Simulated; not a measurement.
**C₂H₆Cl₃NSi: a short trajectory**

Aim: follow C₂H₆Cl₃NSi for 30 steps at constant energy (1000 K) and see how far bonds stretch and how energy moves between motion and potential.

Program: an electronic-structure code, Gaussian basis. Level of theory: PBE/def2-SVP. These are calculated values, not measurements.

## (1) The relaxed structure

The structure was relaxed beforehand with PBE0-D4 in a triple-zeta def2 set.

SMILES `CN(C)[Si](Cl)(Cl)Cl`, 13 atoms, charge 0, spin multiplicity 1.

Atoms are counted from 1 here; the program's logs count them from 0.

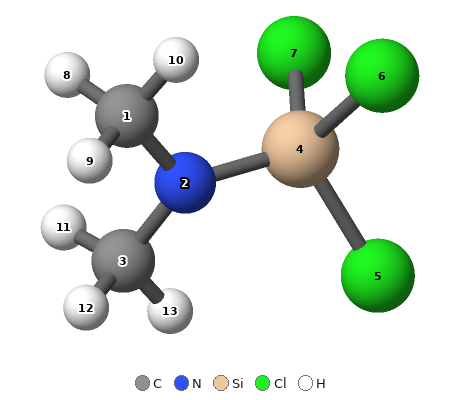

The structure; carbon grey, nitrogen blue, silicon light orange, chlorine green, hydrogen white; atoms are numbered from 1 in the order of the file.

## (2) Dynamics

Contents of in.yaml:

```yaml
crystal:
  periodic: [false, false, false]
  atoms:
    - {symbol: C, position_ang: [-0.242250, -0.052207, 1.481581]}
    - {symbol: N, position_ang: [0.171922, 0.050735, 0.097202]}
    - {symbol: C, position_ang: [1.060332, -1.018569, -0.310423]}
    - {symbol: Si, position_ang: [-0.685532, 0.973020, -1.025670]}
    - {symbol: Cl, position_ang: [0.499956, 1.392261, -2.625691]}
    - {symbol: Cl, position_ang: [-1.303048, 2.710858, -0.165805]}
    - {symbol: Cl, position_ang: [-2.359864, 0.050550, -1.759463]}
    - {symbol: H, position_ang: [-0.790251, -0.983923, 1.671635]}
    - {symbol: H, position_ang: [0.637134, -0.035827, 2.134433]}
    - {symbol: H, position_ang: [-0.881890, 0.784921, 1.759876]}
    - {symbol: H, position_ang: [0.580948, -2.001209, -0.214944]}
    - {symbol: H, position_ang: [1.957764, -1.015571, 0.317584]}
    - {symbol: H, position_ang: [1.375381, -0.889739, -1.345615]}
basis:
  gaussian: {orbitals: def2-SVP}
magnetization: {spin_polarized: true, initial_magnetization: 0}
hamiltonian: {xc: {name: PBE}}
md: {timestep: 1 fs, n_steps: 30, ensemble: nve, temperature: 1000, initial_velocities: maxwell_boltzmann, seed: 794}
```

The run is started by

```console
$ dft run in.yaml --threads 4 --pin off --events-out ev --progress --plain --max-ram 11315MiB
```

Standard output:

```text
Functional definition: PBE
  name "PBE"
  cite "Perdew, Burke & Ernzerhof, Phys. Rev. Lett. 77, 3865 (1996) doi:10.1103/PhysRevLett.77.3865"
  parent pbe
  parameter kappa = 0.804
  parameter beta = 0.06672455060314922
  exchange = pbe_x(kappa = kappa, mu = beta*pi^2/3)
  correlation = pbe_c(beta = beta)
1617 factors; their error is unknown
mean field evaluation 1: about -49060.9728 eV, gradient 4.5e1 eV
mean field evaluation 2: about -49027.3977 eV, gradient 9.3e1 eV
mean field evaluation 4: about -49070.8347 eV, gradient 6.4e0 eV
mean field evaluation 8: about -49070.9911 eV, gradient 1.7e-1 eV
mean field evaluation 16: about -49070.8864 eV, gradient 1.7e-4 eV
mean field -49070.88636591 eV, -1803.3218125057 hartree, gradient 3.3e-5 eV, S^2 0.000000; 0 other end points of the search recorded, 0 dependent functions left out
the calculation of the forces begins
reference -49070.88640049 eV, -1803.3218137768 hartree; 45, 45 occupied and 99, 99 virtual orbitals, 1617 factors
md step     0: t =     0.00 fs  T =  1000.0 K  F+E_penalty+E_count = -49070.88636591 eV  E_kin = 1.421860 eV  conserved = -49069.46450592 eV  (31 SCF iters)
these checks for a lower state are left out or cut short: starts, cluster_reference, orbital_swaps, neighbouring_geometries, increment
1617 factors; their error is unknown
mean field -49070.81077510 eV, -1803.3190345948 hartree, gradient 1.4e-5 eV, S^2 0.000000; 0 other end points of the search recorded, 0 dependent functions left out
the calculation of the forces begins
reference -49070.81080961 eV, -1803.3190358630 hartree; 45, 45 occupied and 99, 99 virtual orbitals, 1617 factors
md step     1: t =     1.00 fs  T =   951.2 K  F+E_penalty+E_count = -49070.81077510 eV  E_kin = 1.352476 eV  conserved = -49069.45829875 eV  (31 SCF iters)
these checks for a lower state are left out or cut short: starts, cluster_reference, orbital_swaps, neighbouring_geometries, increment
1617 factors; their error is unknown
mean field evaluation 32: about -49070.6114 eV, gradient 1.5e-5 eV
mean field -49070.61139307 eV, -1803.3117074403 hartree, gradient 1.5e-5 eV, S^2 0.000000; 0 other end points of the search recorded, 0 dependent functions left out
the calculation of the forces begins
reference -49070.61142751 eV, -1803.3117087060 hartree; 45, 45 occupied and 99, 99 virtual orbitals, 1617 factors
md step     2: t =     2.00 fs  T =   817.0 K  F+E_penalty+E_count = -49070.61139307 eV  E_kin = 1.161691 eV  conserved = -49069.44970228 eV  (31 SCF iters)
[... from here on, the SCF cycles and remarks between the steps are left out ...]
md step     3: t =     3.00 fs  T =   680.6 K  F+E_penalty+E_count = -49070.41379328 eV  E_kin = 0.967662 eV  conserved = -49069.44613139 eV  (32 SCF iters)
md step     4: t =     4.00 fs  T =   586.9 K  F+E_penalty+E_count = -49070.27967247 eV  E_kin = 0.834556 eV  conserved = -49069.44511633 eV  (32 SCF iters)
md step     5: t =     5.00 fs  T =   549.6 K  F+E_penalty+E_count = -49070.22683811 eV  E_kin = 0.781500 eV  conserved = -49069.44533794 eV  (31 SCF iters)
md step     6: t =     6.00 fs  T =   562.5 K  F+E_penalty+E_count = -49070.24834672 eV  E_kin = 0.799777 eV  conserved = -49069.44857021 eV  (31 SCF iters)
md step     7: t =     7.00 fs  T =   592.1 K  F+E_penalty+E_count = -49070.29538503 eV  E_kin = 0.841904 eV  conserved = -49069.45348060 eV  (31 SCF iters)
md step     8: t =     8.00 fs  T =   600.3 K  F+E_penalty+E_count = -49070.30596654 eV  E_kin = 0.853479 eV  conserved = -49069.45248789 eV  (31 SCF iters)
md step     9: t =     9.00 fs  T =   609.0 K  F+E_penalty+E_count = -49070.30986988 eV  E_kin = 0.865873 eV  conserved = -49069.44399647 eV  (31 SCF iters)
md step    10: t =    10.00 fs  T =   684.8 K  F+E_penalty+E_count = -49070.42118188 eV  E_kin = 0.973666 eV  conserved = -49069.44751614 eV  (31 SCF iters)
md step    11: t =    11.00 fs  T =   794.2 K  F+E_penalty+E_count = -49070.58926045 eV  E_kin = 1.129267 eV  conserved = -49069.45999314 eV  (31 SCF iters)
md step    12: t =    12.00 fs  T =   832.3 K  F+E_penalty+E_count = -49070.64325260 eV  E_kin = 1.183358 eV  conserved = -49069.45989469 eV  (31 SCF iters)
md step    13: t =    13.00 fs  T =   782.2 K  F+E_penalty+E_count = -49070.56657921 eV  E_kin = 1.112221 eV  conserved = -49069.45435780 eV  (31 SCF iters)
md step    14: t =    14.00 fs  T =   691.2 K  F+E_penalty+E_count = -49070.43385708 eV  E_kin = 0.982739 eV  conserved = -49069.45111818 eV  (31 SCF iters)
md step    15: t =    15.00 fs  T =   598.9 K  F+E_penalty+E_count = -49070.29932038 eV  E_kin = 0.851529 eV  conserved = -49069.44779132 eV  (31 SCF iters)
md step    16: t =    16.00 fs  T =   539.0 K  F+E_penalty+E_count = -49070.21211783 eV  E_kin = 0.766447 eV  conserved = -49069.44567116 eV  (31 SCF iters)
md step    17: t =    17.00 fs  T =   528.2 K  F+E_penalty+E_count = -49070.19922745 eV  E_kin = 0.750959 eV  conserved = -49069.44826868 eV  (32 SCF iters)
md step    18: t =    18.00 fs  T =   538.9 K  F+E_penalty+E_count = -49070.22059126 eV  E_kin = 0.766298 eV  conserved = -49069.45429348 eV  (31 SCF iters)
md step    19: t =    19.00 fs  T =   522.3 K  F+E_penalty+E_count = -49070.19725335 eV  E_kin = 0.742617 eV  conserved = -49069.45463675 eV  (32 SCF iters)
md step    20: t =    20.00 fs  T =   490.7 K  F+E_penalty+E_count = -49070.14246942 eV  E_kin = 0.697672 eV  conserved = -49069.44479772 eV  (31 SCF iters)
md step    21: t =    21.00 fs  T =   525.4 K  F+E_penalty+E_count = -49070.19247406 eV  E_kin = 0.747037 eV  conserved = -49069.44543681 eV  (31 SCF iters)
md step    22: t =    22.00 fs  T =   618.8 K  F+E_penalty+E_count = -49070.33735208 eV  E_kin = 0.879809 eV  conserved = -49069.45754351 eV  (31 SCF iters)
md step    23: t =    23.00 fs  T =   672.0 K  F+E_penalty+E_count = -49070.41384018 eV  E_kin = 0.955419 eV  conserved = -49069.45842104 eV  (31 SCF iters)
md step    24: t =    24.00 fs  T =   655.6 K  F+E_penalty+E_count = -49070.38718482 eV  E_kin = 0.932108 eV  conserved = -49069.45507726 eV  (31 SCF iters)
md step    25: t =    25.00 fs  T =   593.2 K  F+E_penalty+E_count = -49070.29686815 eV  E_kin = 0.843409 eV  conserved = -49069.45345907 eV  (32 SCF iters)
md step    26: t =    26.00 fs  T =   507.9 K  F+E_penalty+E_count = -49070.17161797 eV  E_kin = 0.722096 eV  conserved = -49069.44952181 eV  (32 SCF iters)
md step    27: t =    27.00 fs  T =   437.2 K  F+E_penalty+E_count = -49070.06761846 eV  E_kin = 0.621708 eV  conserved = -49069.44591027 eV  (32 SCF iters)
md step    28: t =    28.00 fs  T =   413.1 K  F+E_penalty+E_count = -49070.03456177 eV  E_kin = 0.587303 eV  conserved = -49069.44725829 eV  (32 SCF iters)
md step    29: t =    29.00 fs  T =   420.5 K  F+E_penalty+E_count = -49070.05115434 eV  E_kin = 0.597952 eV  conserved = -49069.45320279 eV  (31 SCF iters)
these checks for a lower state are left out or cut short: starts, cluster_reference, orbital_swaps, neighbouring_geometries, increment
1617 factors; their error is unknown
mean field -49070.03581009 eV, -1803.2905551559 hartree, gradient 2.1e-5 eV, S^2 0.000000; 0 other end points of the search recorded, 0 dependent functions left out
the calculation of the forces begins
reference -49070.03584590 eV, -1803.2905564718 hartree; 45, 45 occupied and 99, 99 virtual orbitals, 1617 factors
1617 factors; their error is unknown
mean field evaluation 256: about -49070.1033 eV, gradient 2.7e0 eV
mean field -49070.03581009 eV, -1803.2905551559 hartree, gradient 2.5e-5 eV, S^2 0.000000; 1 other end points of the search recorded, 0 dependent functions left out
the calculation of the forces begins
reference -49070.03584590 eV, -1803.2905564718 hartree; 45, 45 occupied and 99, 99 virtual orbitals, 1617 factors
md step    30: t =    30.00 fs  T =   407.6 K  F+E_penalty+E_count = -49070.03581009 eV  E_kin = 0.579505 eV  conserved = -49069.45630532 eV  (32 SCF iters)
Total energy: -49070.03584590 eV, -1803.2905564718 hartree
Atom 0 at     0.017526    -0.163880     1.700248 Å, force    -0.700810    -1.112007    -3.125839 eV/Å
Atom 1 at     0.369742     0.032926     0.218556 Å, force    -0.834608    -0.489547    -0.363369 eV/Å
Atom 2 at     1.058124    -1.195856    -0.320484 Å, force     0.283034     1.741463    -1.826595 eV/Å
Atom 3 at    -0.646636     0.968938    -0.951447 Å, force     0.657271    -0.542905     0.011875 eV/Å
Atom 4 at     0.521730     1.375575    -2.652691 Å, force    -0.053388    -0.116780     0.609233 eV/Å
Atom 5 at    -1.504963     2.730862    -0.284607 Å, force     0.622422     0.118313     0.594874 eV/Å
Atom 6 at    -2.396059     0.188270    -1.793399 Å, force     0.146398    -0.686371     0.125795 eV/Å
Atom 7 at    -0.862130    -0.909991     1.767770 Å, force     1.102228     0.510809     0.330706 eV/Å
Atom 8 at     0.993926    -0.587306     2.025506 Å, force    -0.571363     0.407191     1.083327 eV/Å
Atom 9 at    -0.357476     0.799511     2.023108 Å, force     0.243090     0.637534     0.956074 eV/Å
Atom 10 at     0.381074    -1.980402    -0.703442 Å, force    -0.375573     0.069237    -0.472719 eV/Å
Atom 11 at     1.603088    -1.751099     0.428841 Å, force     0.678269     0.085821     1.088740 eV/Å
Atom 12 at     1.827147    -0.867840    -1.137669 Å, force    -1.196971    -0.622756     0.987898 eV/Å
Dipole moment:     0.252753    -0.412845     0.468218 e Å
```

Wall time 89 s (4 threads of Arm Neoverse V2, shared host); peak memory 0.27 GiB.

## (3) The trajectory

Every 2 steps, with energies from the start:

```tsv
time (fs)	T (K)	potential (meV)	conserved (meV)	C3–H12 (Å)
0.0	1000	0.0	0.00	1.095
2.0	817	275.0	14.80	1.204
4.0	587	606.7	19.39	1.240
6.0	562	638.0	15.94	1.179
8.0	600	580.4	12.02	1.066
10.0	685	465.2	16.99	1.026
12.0	832	243.1	4.61	1.114
14.0	691	452.5	13.39	1.204
16.0	539	674.2	18.83	1.206
18.0	539	665.8	10.21	1.119
20.0	491	743.9	19.71	1.025
22.0	619	549.0	6.96	1.055
24.0	656	499.2	9.43	1.165
26.0	508	714.7	14.98	1.222
28.0	413	851.8	17.25	1.183
30.0	408	850.6	8.20	1.080
```

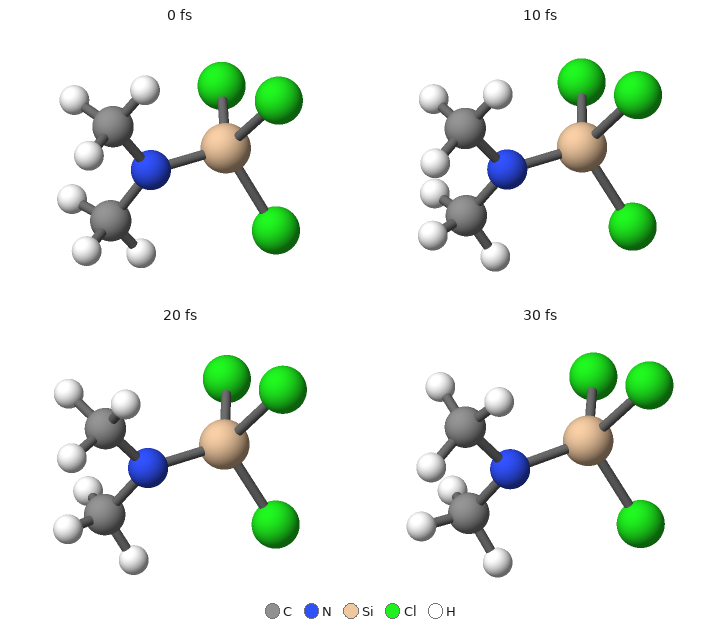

Four frames; sticks are those of the first frame.

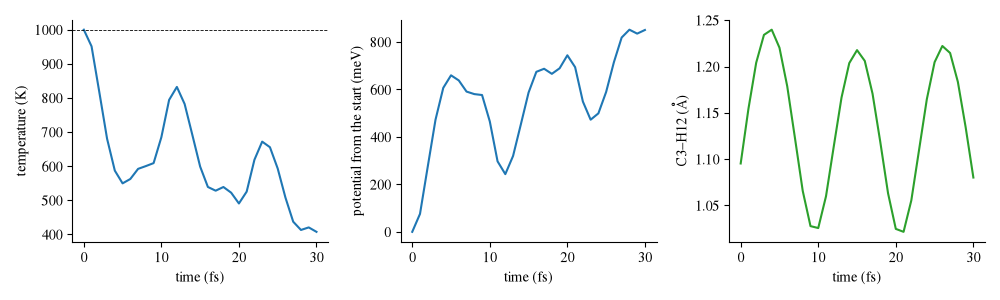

Temperature (the set value dashed), potential energy and the bond that swings most.

Positions (Å) and forces (eV/Å) at 30.0 fs:

```xyz
13

C     0.018   -0.164    1.700   -0.701   -1.112   -3.126
N     0.370    0.033    0.219   -0.835   -0.490   -0.363
C     1.058   -1.196   -0.320    0.283    1.741   -1.827
Si   -0.647    0.969   -0.951    0.657   -0.543    0.012
Cl    0.522    1.376   -2.653   -0.053   -0.117    0.609
Cl   -1.505    2.731   -0.285    0.622    0.118    0.595
Cl   -2.396    0.188   -1.793    0.146   -0.686    0.126
H    -0.862   -0.910    1.768    1.102    0.511    0.331
H     0.994   -0.587    2.026   -0.571    0.407    1.083
H    -0.357    0.800    2.023    0.243    0.638    0.956
H     0.381   -1.980   -0.703   -0.376    0.069   -0.473
H     1.603   -1.751    0.429    0.678    0.086    1.089
H     1.827   -0.868   -1.138   -1.197   -0.623    0.988
```

## (4) Summary of results

| quantity | value |
| --- | --- |
| length | 30 steps of 1.0 fs |
| temperature, first and last frame | 1000, 408 K |
| temperature, second half | mean 529 K, from 408 to 672 K |
| swing of the potential | 852 meV |
| largest change of the conserved energy | 20.51 meV |
| range of C3–H12 | 1.022 to 1.240 Å |

In words: From 1000 K at the start the temperature swings between 408 and 1000 K: with 13 atoms it has no steady value yet; starting near a minimum, about half of the kinetic energy flows into the potential. The conserved energy moves by 20.51 meV, 2.4 % of the potential's swing, so the step is short enough for this stretch. C3–H12 swings most, by 0.22 Å; no bond breaks. A run of 30 fs gives no averages.
